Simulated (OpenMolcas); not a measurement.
**Multiconfigurational calculation for Bi⁴⁺**

- system: Bi⁴⁺.
- method: state-averaged CASSCF, active space 1 electron in the shells 6s 6p, basis ANO-RCC-VTZP, DKH2 scalar Hamiltonian, spin-orbit coupling by RASSI with atomic mean-field integrals (OpenMolcas)

### Input file
```
&GATEWAY
Coord
1

Bi 0.0 0.0 0.0
Basis=ANO-RCC-VTZP
Group=XYZ
NoMove
AngMom=0.0 0.0 0.0
AMFI
&SEWARD
&RASSCF
FileOrb=start.orb
Symmetry=1
Spin=2
nActEl=1 0 0
Inactive=20 19
Ras2=1 3
CIRoot=1 1 1
SDav=1
CIMx=300
Iter=120 100
PrWF=0.3
OrbListing=Nothing
MaxOrb=0
Atom
>>> COPY $Project.JobIph JOB001
&RASSCF
FileOrb=start.orb
Symmetry=2
Spin=2
nActEl=1 0 0
Inactive=20 19
Ras2=1 3
CIRoot=3 3 1
SDav=3
CIMx=300
Iter=120 100
PrWF=0.3
OrbListing=Nothing
MaxOrb=0
Atom
>>> COPY $Project.JobIph JOB002
&RASSI
NrOfJobIphs=2 1 3
1
1 2 3
IphNames
JOB001
JOB002
EJob
SpinOrbit
DIPRint=1.0
SOCoupling=1000.0
Subsets=2
MEES
Property=10
'ANGMOM' 1 'ANGMOM' 2 'ANGMOM' 3 'MLTPL  1' 1 'MLTPL  1' 2 'MLTPL  1' 3
'AMFI' 1 'AMFI' 2 'AMFI' 3 'MLTPL  2' 6
SOProperty=3
'ANGMOM' 1 'ANGMOM' 2 'ANGMOM' 3
```

The file start.orb holds starting orbitals from an earlier step. A driver script formed the levels outside the program, from RASSI's spin-orbit matrix and the active-space energies, averaged over the components of each term or state.

Hardware: 1 thread of Arm Neoverse V1, 24 GiB of memory available, shared host.

Command:
```bash
OMP_NUM_THREADS=1 MOLCAS_MEM=2252 MOLCAS_PROJECT=a pymolcas a.inp > a.log  # once for each step of the input, in one work folder
```

### Log (extracts)
```
--- SEWARD ---
Basis set label: BI.ANO-RCC...8S7P5D3F2G.

      Electronic valence basis set:
      ------------------
      Associated Effective Charge  83.000000 au
      Associated Actual Charge     83.000000 au
      Nuclear Model: Point charge

      Shell  nPrim  nBasis  Cartesian Spherical Contaminant
         s      25       8        X
         p      22       7        X
         d      16       5                 X
         f      12       3                 X
         g       4       2                 X
                  Relativistic Douglas-Kroll-Hess integrals:
                    - DKH order of Hamiltonian: 2
                    - DKH order of Properties : 0
                  Atomic mean-field integrals
--- RASSCF ---
Wave function specifications:
      -----------------------------

      Number of closed shell electrons          78
      Number of electrons in active shells       1
      Max number of holes in RAS1 space          0
      Max nr of electrons in RAS3 space          0
      Number of inactive orbitals               39
      Number of active orbitals                  4
      Number of secondary orbitals              50
      Spin quantum number                      0.5
      State symmetry                             1
Orbital specifications:
      -----------------------

      Symmetry species                           1   2
                                                ag  au
      Frozen orbitals                            0   0
      Inactive orbitals                         20  19
      Active orbitals                            1   3
      RAS1 orbitals                              0   0
      RAS2 orbitals                              1   3
      RAS3 orbitals                              0   0
      Secondary orbitals                        30  20
      Deleted orbitals                           0   0
      Number of basis functions                 51  42
      Number of CSFs                             1
      Number of root(s) required                 1
      Iter CI   SX   CI       RASSCF       Energy    max ROT     max BLB   max BLB  Level Ln srch  Step   QN
          iter iter root      energy       change     param      element    value   shift minimum  type update
 Nr of preliminary CI iterations:   1
 ###############################################################################
 ###############################################################################
 ###                                                                         ###
 ###                                                                         ###
 ###    WARNING: Problems in orbital optimization.                           ###
 ###                                                                         ###
 ###                                                                         ###
 ###############################################################################
 ###############################################################################
  Warning: In symmetry  2, orbital p=  20 has diagonal density matrix element D(p,p) close to zero. D(p,p)=  0.000000E+00
  Warning: In symmetry  2, orbital p=  21 has diagonal density matrix element D(p,p) close to zero. D(p,p)=  0.000000E+00
        ...
  Warning: In symmetry  2, orbital p=  20 has diagonal density matrix element D(p,p) close to zero. D(p,p)=  0.000000E+00
  Warning: In symmetry  2, orbital p=  21 has diagonal density matrix element D(p,p) close to zero. D(p,p)=  0.000000E+00
  Warning: In symmetry  2, orbital p=  22 has diagonal density matrix element D(p,p) close to zero. D(p,p)=  0.000000E+00
        4   1    2    1  -506.60523838   -1.09E-11  -2.79E-08   21  22 1 -5.02E-08   0.50   0.00    SX    NO
      Convergence after  4 iterations
        5   1    2    1  -506.60523838    3.64E-12  -2.79E-08   20  30 1 -2.84E-08   0.50   0.00    SX    NO
      Natural orbitals and occupation numbers for root  1
      sym 1:   1.000000
      sym 2:   0.000000   0.000000   0.000000
::    RASSCF root number  1 Total energy: -21506.60523838
--- RASSCF ---
Wave function specifications:
      -----------------------------

      Number of closed shell electrons          78
      Number of electrons in active shells       1
      Max number of holes in RAS1 space          0
      Max nr of electrons in RAS3 space          0
      Number of inactive orbitals               39
      Number of active orbitals                  4
      Number of secondary orbitals              50
      Spin quantum number                      0.5
      State symmetry                             2
Orbital specifications:
      -----------------------

      Symmetry species                           1   2
                                                ag  au
      Frozen orbitals                            0   0
      Inactive orbitals                         20  19
      Active orbitals                            1   3
      RAS1 orbitals                              0   0
      RAS2 orbitals                              1   3
      RAS3 orbitals                              0   0
      Secondary orbitals                        30  20
      Deleted orbitals                           0   0
      Number of basis functions                 51  42
      Number of CSFs                             3
      Number of root(s) required                 3
      Iter CI   SX   CI       RASSCF       Energy    max ROT     max BLB   max BLB  Level Ln srch  Step   QN
          iter iter root      energy       change     param      element    value   shift minimum  type update
 Nr of preliminary CI iterations:   1
 ###############################################################################
 ###############################################################################
 ###                                                                         ###
 ###                                                                         ###
 ###    WARNING: Problems in orbital optimization.                           ###
 ###                                                                         ###
 ###                                                                         ###
 ###############################################################################
 ###############################################################################
  Warning: In symmetry  1, orbital p=  21 has diagonal density matrix element D(p,p) close to zero. D(p,p)=  0.000000E+00
      Total energies have been shifted. Add               -21000.00 au
        ...
 ###############################################################################
 ###############################################################################
  Warning: In symmetry  1, orbital p=  21 has diagonal density matrix element D(p,p) close to zero. D(p,p)=  0.000000E+00
        4   1    1    0  -506.12457939   -3.64E-12   0.00E+00   20  30 1 -2.17E-08   0.50   0.00    SX    NO
      Convergence after  4 iterations
        5   1    1    0  -506.12457939    7.28E-12   0.00E+00   20  30 1 -2.17E-08   0.50   0.00    SX    NO
      Natural orbitals and occupation numbers for root  1
      sym 1:   0.000000
      sym 2:   1.000000  -0.000000   0.000000
      Natural orbitals and occupation numbers for root  2
      sym 1:   0.000000
      sym 2:  -0.000000   1.000000   0.000000
      Natural orbitals and occupation numbers for root  3
      sym 1:   0.000000
      sym 2:   0.000000   0.000000   1.000000
::    RASSCF root number  1 Total energy: -21506.12457939
::    RASSCF root number  2 Total energy: -21506.12457939
::    RASSCF root number  3 Total energy: -21506.12457939
--- RASSI ---
SPIN-FREE ENERGIES:
  (Shifted by EMIN (a.u.) =     -21506.6052383825)

 SF State       Relative EMIN(au)   Rel lowest level(eV)    D:o, cm**(-1)      L_eff

     1             0.0000000000        0.0000000000              0.0000         0.0
     2             0.4806589887       13.0793973938         105492.4544         1.0
     3             0.4806589901       13.0793974311         105492.4547         1.0
     4             0.4806589901       13.0793974311         105492.4547         1.0
     Dipole printing threshold changed to   1.00000000E+00

++ Dipole transition strengths (spin-free states):
   -----------------------------------------------
     for osc. strength at least  1.00000000E+00

  ( Max oscillator strength is only   0.46283689894418373      )
--
Eigenvalues of complex Hamiltonian:
   -----------------------------------
  (Shifted by EMIN (a.u.) =     -21506.6052383825)

 SO State       Relative EMIN(au)   Rel lowest level(eV)    D:o, cm**(-1)     J-value

     1             0.0000000000        0.0000000000              0.0000         0.4
     2             0.0000000000        0.0000000000              0.0000         0.4
     3             0.4079460788       11.1007783172          89533.8153         0.4
     4             0.4079460788       11.1007783172          89533.8153         0.4
     5             0.5170154446       14.0687069585         113471.7741         1.0
     6             0.5170154446       14.0687069585         113471.7741         1.0
     7             0.5170154454       14.0687069802         113471.7743         1.3
     8             0.5170154454       14.0687069802         113471.7743         1.3
Weights of the five most important spin-orbit-free states for each spin-orbit state.

 SO State  Total energy (au)           Spin-free states, spin, and weights
 -------------------------------------------------------------------------------------------------------
    1         0.000000       1 0.5  1.0000    4 0.5  0.0000    3 0.5  0.0000    2 0.5  0.0000
    2         0.000000       1 0.5  1.0000    4 0.5  0.0000    3 0.5  0.0000    2 0.5  0.0000
    3         0.407946       2 0.5  0.3333    3 0.5  0.3333    4 0.5  0.3333    1 0.5  0.0000
    4         0.407946       2 0.5  0.3333    3 0.5  0.3333    4 0.5  0.3333    1 0.5  0.0000
    5         0.517015       2 0.5  0.6667    4 0.5  0.1667    3 0.5  0.1666    1 0.5  0.0000
    6         0.517015       2 0.5  0.6667    4 0.5  0.1667    3 0.5  0.1666    1 0.5  0.0000
    7         0.517015       3 0.5  0.5000    4 0.5  0.5000    2 0.5  0.0000    1 0.5  0.0000
    8         0.517015       3 0.5  0.5000    4 0.5  0.5000    2 0.5  0.0000    1 0.5  0.0000
 -------------------------------------------------------------------------------------------------------
```

### Spin-orbit levels, grouped by J and assigned

```csv
Configuration,Level,E (cm⁻¹),LS purity (%),Landé g
6s,²S₁/₂,0,100,2.002
6p,²P°₁/₂,"89,530",100,0.666
6p,²P°₃/₂,"113,500",100,1.334
```

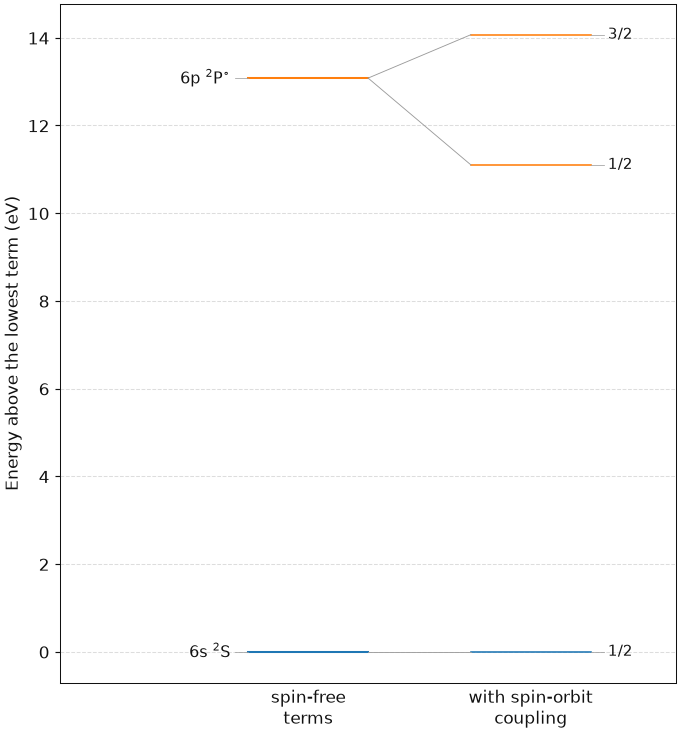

**Figure 1.** Terms of Bi V (Bi⁴⁺) without and with spin-orbit coupling; numbers at the right are J. 6s ²S (at 0) gives the one level J = 1/2; 6p ²P° (at 13.1 eV) splits over 2.97 eV into J = 1/2, 3/2 from the bottom up (normal). The ground level lies 0 below the lowest term.

### Results in brief

- outcome: converged
- lowest level: 6s ²S₁/₂
- first excited level: 6p ²P°₁/₂, 89,534 cm⁻¹
- energy of the lowest spin-free term: −21506.60524 hartree
- energy of the lowest spin-orbit level: −21506.60524 hartree
- largest spread among components of a term: 0.0 cm⁻¹
- wall time: 11 s

### Notes

Caveats: spin-orbit splittings of 6p ions too small.
